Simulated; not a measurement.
**BF₂H₄NOSi: a spread of methods and bases**

How do the results and run time of BF₂H₄NOSi respond when the settings are drawn wide?

The runs use an electronic-structure code, Gaussian basis; the settings change from run to run.

### 1 The molecule

An earlier PBE0-D4 in a triple-zeta def2 set relaxation fixed the geometry.

SMILES `NB(O)[SiH](F)F`, 10 atoms, charge 0, spin multiplicity 1.

Atoms are counted from 1 here; the program's logs count them from 0.

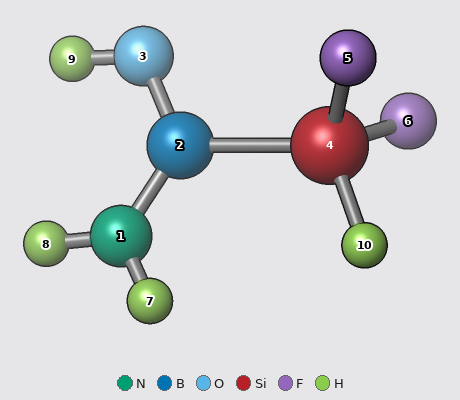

The structure; colours as in the key; atoms are numbered from 1 in the order of the file.

As a file:

```
N     0.64210   -1.23995    0.71696
B     0.46703    0.08737    0.29753
O     1.30148    1.11128    0.64624
Si   -1.10959    0.52805   -0.89438
F    -0.62874    1.14913   -2.28354
F    -2.06080    1.61562   -0.21684
H     0.01457   -1.97744    0.44809
H     1.39362   -1.55757    1.30878
H     2.03914    0.86664    1.21229
H    -1.97571   -0.63434   -1.23224
```

### 2 PBEsol/STO-3G

This run has D4 dispersion.

in.yaml reads:

```yaml
crystal:
  periodic: [false, false, false]
  atoms:
    - {symbol: N, position_ang: [0.642103, -1.239952, 0.716962]}
    - {symbol: B, position_ang: [0.467027, 0.087374, 0.297529]}
    - {symbol: O, position_ang: [1.301481, 1.111282, 0.646239]}
    - {symbol: Si, position_ang: [-1.109589, 0.528048, -0.894377]}
    - {symbol: F, position_ang: [-0.628740, 1.149134, -2.283538]}
    - {symbol: F, position_ang: [-2.060801, 1.615621, -0.216838]}
    - {symbol: H, position_ang: [0.014566, -1.977441, 0.448092]}
    - {symbol: H, position_ang: [1.393622, -1.557569, 1.308781]}
    - {symbol: H, position_ang: [2.039139, 0.866641, 1.212289]}
    - {symbol: H, position_ang: [-1.975707, -0.634339, -1.232239]}
basis:
  gaussian: {orbitals: STO-3G}
hamiltonian: {xc: {name: PBEsol}, dispersion: d4}
output: {forces: true}
```

Started as:

```console
> dft run in.yaml --threads 4 --pin off --events-out ev --progress --plain --max-ram 10444MiB
```

What it wrote, shortened:

```text
Functional definition: PBEsol
  name "PBEsol"
  cite "Perdew et al., Phys. Rev. Lett. 100, 136406 (2008) doi:10.1103/PhysRevLett.100.136406"
  cite "Perdew, Burke & Ernzerhof, Phys. Rev. Lett. 77, 3865 (1996) doi:10.1103/PhysRevLett.77.3865"
  parent pbesol
[...]
503 factors; integrals over basis functions are off by at most 3.8e-5 eV
[...]
mean field -17304.50207078 eV, -635.9287216884 hartree, gradient 7.1e-5 eV, S^2 0.000000; 0 other end points of the search recorded, 0 dependent functions left out
[...]
reference -17304.50209255 eV, -635.9287224883 hartree; 28, 28 occupied and 10, 10 virtual orbitals, 503 factors
Total energy: -17304.56868885 eV, -635.9311698574 hartree
Atom 0 at     0.642103    -1.239952     0.716962 Å, force    -0.125534     1.713952    -0.472379 eV/Å
Atom 1 at     0.467027     0.087374     0.297529 Å, force    -0.571857     0.172634    -0.433944 eV/Å
Atom 2 at     1.301481     1.111282     0.646239 Å, force    -2.780590     1.670521    -2.302923 eV/Å
Atom 3 at    -1.109589     0.528048    -0.894377 Å, force     1.059926    -2.442090     1.285449 eV/Å
Atom 4 at    -0.628740     1.149134    -2.283538 Å, force     0.612352     0.921669    -1.966227 eV/Å
Atom 5 at    -2.060801     1.615621    -0.216838 Å, force    -1.363573     1.565410     0.884778 eV/Å
Atom 6 at     0.014566    -1.977441     0.448092 Å, force    -1.179605    -1.512396    -0.477840 eV/Å
Atom 7 at     1.393622    -1.557569     1.308781 Å, force     1.448312    -0.727391     1.167082 eV/Å
Atom 8 at     2.039139     0.866641     1.212289 Å, force     2.693640    -1.384708     2.177564 eV/Å
Atom 9 at    -1.975707    -0.634339    -1.232239 Å, force     0.206930     0.022400     0.138440 eV/Å
Dipole moment:     0.432411    -0.518705     0.416250 e Å
```

Run time: 0.45 s. Hardware: 4 threads of Intel Xeon 6975P-C, shared host.

Largest force 3.978 eV/Å, dipole 3.81 D.

### 3 HSE06/6-31G*

This run has multiplicity 3, restricted open-shell orbitals, relativity set to none.

in.yaml: that of step 2 with these lines changed.

```diff
@@ -14,4 +14,4 @@
 basis:
-  gaussian: {orbitals: STO-3G}
-hamiltonian: {xc: {name: PBEsol}, dispersion: d4}
-output: {forces: true}
+  gaussian: {orbitals: "6-31G*"}
+magnetization: {spin_polarized: false, initial_magnetization: 2}
+hamiltonian: {xc: {name: HSE06}, pseudopotentials: {relativity: none}}
```

The command is unchanged.

What it wrote, shortened:

```text
Functional definition: HSE06
  name "HSE06"
  cite "Heyd, Scuseria & Ernzerhof, J. Chem. Phys. 118, 8207 (2003) doi:10.1063/1.1564060"
  cite "Krukau, Vydrov, Izmaylov & Scuseria, J. Chem. Phys. 125, 224106 (2006) doi:10.1063/1.2404663"
  cite "Heyd & Scuseria, J. Chem. Phys. 120, 7274 (2004) doi:10.1063/1.1668634"
  cite "Ernzerhof & Perdew, J. Chem. Phys. 109, 3313 (1998) doi:10.1063/1.476928"
  cite "Perdew, Burke & Ernzerhof, Phys. Rev. Lett. 77, 3865 (1996) doi:10.1103/PhysRevLett.77.3865"
  parent pbe
[...]
  # The whole range is PBE's own exchange, as in plane waves. The composition of these papers is wPBEh.
[...]
949 factors; integrals over basis functions are off by at most 6.8e-4 eV
112 factors; integrals over basis functions are off by at most 2.2e-7 eV
[...]
mean field -17575.02572551 eV, -645.8702826322 hartree, gradient 2.0e-6 eV, S^2 2.000000; 4 other end points of the search recorded, 0 dependent functions left out
reference -17575.02576548 eV, -645.8702841009 hartree; 29, 27 occupied and 73, 75 virtual orbitals, 949 factors
Total energy: -17575.02576548 eV, -645.8702841009 hartree
```

It took 5.5 s on 4 threads of Intel Xeon 6975P-C, shared host.

### 4 CAM-B3LYP/def2-SVPD

Options: unrestricted orbitals, D3(BJ) with three-body dispersion.

in.yaml: that of step 3 with these lines changed.

```diff
@@ -14,4 +14,4 @@
 basis:
-  gaussian: {orbitals: "6-31G*"}
-magnetization: {spin_polarized: false, initial_magnetization: 2}
-hamiltonian: {xc: {name: HSE06}, pseudopotentials: {relativity: none}}
+  gaussian: {orbitals: def2-SVPD}
+magnetization: {spin_polarized: true, initial_magnetization: 0}
+hamiltonian: {xc: {name: CAM-B3LYP}, dispersion: d3bjatm}
```

The command is unchanged.

What it wrote, shortened:

```text
Functional definition: CAM-B3LYP
  name "CAM-B3LYP"
  cite "Yanai, Tew & Handy, Chem. Phys. Lett. 393, 51 (2004) doi:10.1016/j.cplett.2004.06.011"
  cite "Iikura, Tsuneda, Yanai & Hirao, J. Chem. Phys. 115, 3540 (2001) doi:10.1063/1.1383587"
  cite "Becke, Phys. Rev. A 38, 3098 (1988) doi:10.1103/PhysRevA.38.3098"
  cite "Lee, Yang & Parr, Phys. Rev. B 37, 785 (1988) doi:10.1103/PhysRevB.37.785"
  cite "Vosko, Wilk & Nusair, Can. J. Phys. 58, 1200 (1980) doi:10.1139/p80-159"
[...]
  # Exact exchange under (alpha + beta erf(omega r))/r, Becke's under what is left of 1/r.
[...]
1382 factors; their error is unknown
578 factors; integrals over basis functions are off by at most 2.5e-5 eV
[...]
mean field -17583.86144574 eV, -646.1949893615 hartree, gradient 3.4e-5 eV, S^2 0.000000; 0 other end points of the search recorded, 0 dependent functions left out
reference -17583.86159249 eV, -646.1949947545 hartree; 28, 28 occupied and 137, 137 virtual orbitals, 1382 factors
Total energy: -17584.01059320 eV, -646.2004704297 hartree
```

It took 3.2 s on 4 threads of Intel Xeon 6975P-C, shared host; peak memory 0.73 GiB.

⟨S²⟩ 0.000.

### 5 wPBEh/def2-SVPD

This run has multiplicity 3, restricted open-shell orbitals, atoms shaken by 0.15 Å.

in.yaml reads:

```yaml
crystal:
  periodic: [false, false, false]
  atoms:
    - {symbol: N, position_ang: [0.486174, -1.329182, 0.823226]}
    - {symbol: B, position_ang: [0.570705, -0.178050, 0.441833]}
    - {symbol: O, position_ang: [1.228948, 1.235448, 0.710857]}
    - {symbol: Si, position_ang: [-1.279661, 0.374360, -0.729339]}
    - {symbol: F, position_ang: [-0.387589, 1.197222, -1.896277]}
    - {symbol: F, position_ang: [-1.835294, 1.759738, -0.337988]}
    - {symbol: H, position_ang: [-0.282640, -2.051185, 0.542866]}
    - {symbol: H, position_ang: [1.407873, -1.502353, 1.321928]}
    - {symbol: H, position_ang: [1.889819, 0.985635, 1.181645]}
    - {symbol: H, position_ang: [-1.864970, -0.450304, -1.093433]}
basis:
  gaussian: {orbitals: def2-SVPD}
magnetization: {spin_polarized: false, initial_magnetization: 2}
hamiltonian: {xc: {name: wPBEh}}
output: {forces: true}
```

Same command.

What it wrote, shortened:

```text
Functional definition: wPBEh
  name "wPBEh"
  cite "Heyd, Scuseria & Ernzerhof, J. Chem. Phys. 118, 8207 (2003) doi:10.1063/1.1564060"
  cite "Krukau, Vydrov, Izmaylov & Scuseria, J. Chem. Phys. 125, 224106 (2006) doi:10.1063/1.2404663"
  cite "Heyd & Scuseria, J. Chem. Phys. 120, 7274 (2004) doi:10.1063/1.1668634"
  cite "Ernzerhof & Perdew, J. Chem. Phys. 109, 3313 (1998) doi:10.1063/1.476928"
  cite "Perdew, Burke & Ernzerhof, Phys. Rev. Lett. 77, 3865 (1996) doi:10.1103/PhysRevLett.77.3865"
  parent pbe
[...]
1390 factors; their error is unknown
174 factors; integrals over basis functions are off by at most 4.9e-7 eV
[...]
mean field -17563.14764183 eV, -645.4337711082 hartree, gradient 2.5e-5 eV, S^2 2.000000; 5 other end points of the search recorded, 0 dependent functions left out
[...]
Atom 0 at     0.486174    -1.329182     0.823226 Å, force     0.216632   -11.706596     4.253589 eV/Å
Atom 1 at     0.570705    -0.178050     0.441833 Å, force     0.306503    15.488277    -4.906566 eV/Å
Atom 2 at     1.228948     1.235448     0.710857 Å, force    -8.628573    -2.630864    -5.583124 eV/Å
Atom 3 at    -1.279661     0.374360    -0.729339 Å, force    12.261303    13.684398     5.813894 eV/Å
Atom 4 at    -0.387589     1.197222    -1.896277 Å, force     0.442690    -1.141608    -0.466586 eV/Å
Atom 5 at    -1.835294     1.759738    -0.337988 Å, force    -2.555253     3.367344     1.744390 eV/Å
Atom 6 at    -0.282640    -2.051185     0.542866 Å, force     2.421395     1.372046     1.031812 eV/Å
Atom 7 at     1.407873    -1.502353     1.321928 Å, force    -1.751716    -1.345722    -0.326794 eV/Å
Atom 8 at     1.889819     0.985635     1.181645 Å, force     7.551498    -1.837509     5.407072 eV/Å
Atom 9 at    -1.864970    -0.450304    -1.093433 Å, force   -10.264480   -15.249767    -6.967688 eV/Å
Dipole moment:     0.523031    -1.245485     0.595974 e Å
```

Run time: 9 s. Hardware: 4 threads of Intel Xeon 6975P-C, shared host; peak memory 0.71 GiB.

Largest force 19.659 eV/Å, dipole 7.09 D.

### 6 wB97X-V/pcseg-2

Options: atoms shaken by 0.15 Å, a point charge of 2.00 e beside it, the search for lower states set to off.

in.yaml reads:

```yaml
crystal:
  periodic: [false, false, false]
  atoms:
    - {symbol: N, position_ang: [0.704975, -1.088332, 0.724434]}
    - {symbol: B, position_ang: [0.680984, 0.203480, 0.268924]}
    - {symbol: O, position_ang: [1.282221, 1.046097, 0.552038]}
    - {symbol: Si, position_ang: [-1.287380, 0.820357, -1.318157]}
    - {symbol: F, position_ang: [-0.636292, 1.465967, -2.072310]}
    - {symbol: F, position_ang: [-2.123053, 1.734027, -0.125591]}
    - {symbol: H, position_ang: [0.215235, -2.217771, 0.431384]}
    - {symbol: H, position_ang: [1.043150, -1.710272, 1.407800]}
    - {symbol: H, position_ang: [1.861009, 0.908201, 1.084569]}
    - {symbol: H, position_ang: [-2.071711, -0.810880, -1.088807]}
basis:
  gaussian: {orbitals: pcseg-2, point_charges: [{charge: 2.00, position_ang: [6.194, 0.708, -0.054]}]}
hamiltonian: {xc: {name: wB97X-V}}
scf: {lower_state_search: off}
output: {forces: true}
```

The command is unchanged.

What it wrote, shortened:

```text
Functional definition: wB97X-V
  name "wB97X-V"
  cite "Mardirossian & Head-Gordon, Phys. Chem. Chem. Phys. 16, 9904 (2014) doi:10.1039/C3CP54374A"
  cite "Becke, J. Chem. Phys. 107, 8554 (1997) doi:10.1063/1.475007"
  cite "Vydrov & Van Voorhis, J. Chem. Phys. 133, 244103 (2010) doi:10.1063/1.3521275"
[...]
      + integral(e_c_pw_opposite_spin*poly(b97_u_opposite, cos0, cos1)) + vv10(b, c)
[...]
1260 factors; their error is unknown
285 factors; integrals over basis functions are off by at most 1.1e-5 eV
[...]
mean field -17579.35733950 eV, -646.0294665104 hartree, gradient 6.0e-6 eV, S^2 0.000000; 0 other end points of the search recorded, 0 dependent functions left out
[...]
reference -17579.35733690 eV, -646.0294664147 hartree; 28, 28 occupied and 212, 212 virtual orbitals, 1260 factors
Total energy: -17579.35733690 eV, -646.0294664147 hartree
[...]
Atom 1 at     0.680984     0.203480     0.268924 Å, force   -20.512943   -21.013321   -11.557203 eV/Å
Atom 2 at     1.282221     1.046097     0.552038 Å, force     6.795326    25.329425    -1.583643 eV/Å
Atom 3 at    -1.287380     0.820357    -1.318157 Å, force   -25.336128   -30.050874    39.409354 eV/Å
Atom 4 at    -0.636292     1.465967    -2.072310 Å, force    25.683734    27.884770   -33.926227 eV/Å
Atom 5 at    -2.123053     1.734027    -0.125591 Å, force     0.829846    -1.089969    -2.728551 eV/Å
Atom 6 at     0.215235    -2.217771     0.431384 Å, force     0.520240     5.398395    -0.762862 eV/Å
Atom 7 at     1.043150    -1.710272     1.407800 Å, force     1.942755     1.092155     2.500562 eV/Å
Atom 8 at     1.861009     0.908201     1.084569 Å, force    11.444607    -1.841326    10.897735 eV/Å
Atom 9 at    -2.071711    -0.810880    -1.088807 Å, force     0.460316     2.734160    -1.564871 eV/Å
Dipole moment:    -0.043707    -0.351811    -0.259499 e Å
Checks for a lower state left out: stability, starts, cluster_reference, orbital_swaps, neighbouring_geometries, increment
```

Run time: 4.6 s. Hardware: 4 threads of Intel Xeon 6975P-C, shared host; peak memory 0.7 GiB.

Largest force 55.660 eV/Å, dipole 2.11 D.

[end of part 1 of 2]
